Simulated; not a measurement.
# Lattice vibrations of Ba along high-symmetry lines

Ba in the cubic space group Fm3̄m, a = 6.157 Å. The plot shows phonons computed with PBEsol by linear response on a 3 × 3 × 3 mesh of wavevectors, at the computed lattice constants. The density of states is smoothed a little.

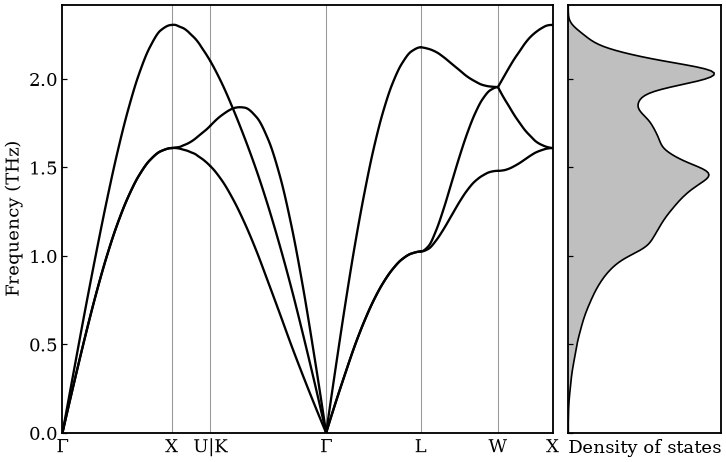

One atom in the primitive cell leaves just the three acoustic branches. On the lines shown the spectrum ends at 2.31 THz, at X. Half of the modes lie below 1.50 THz. Along Γ–X, for example, the two lowest branches coincide: they are the transverse acoustic pair, which reaches 1.61 THz at X. The slopes of the acoustic branches next to Γ give speeds of sound towards X of 1.6 km/s for the two transverse waves and 2.1 km/s for the longitudinal one.

This is not the usual form of Ba, which has the space group Im3̄m.

Measured cost: 59 s on 4 threads of Arm Neoverse V2, shared host (DFPT phonons and electron-phonon coupling, PBEsol, Ba, 1 atom, k-mesh 9×9×9, cutoff 420 eV, q-mesh 3×3×3, dense mesh 12×12×12).
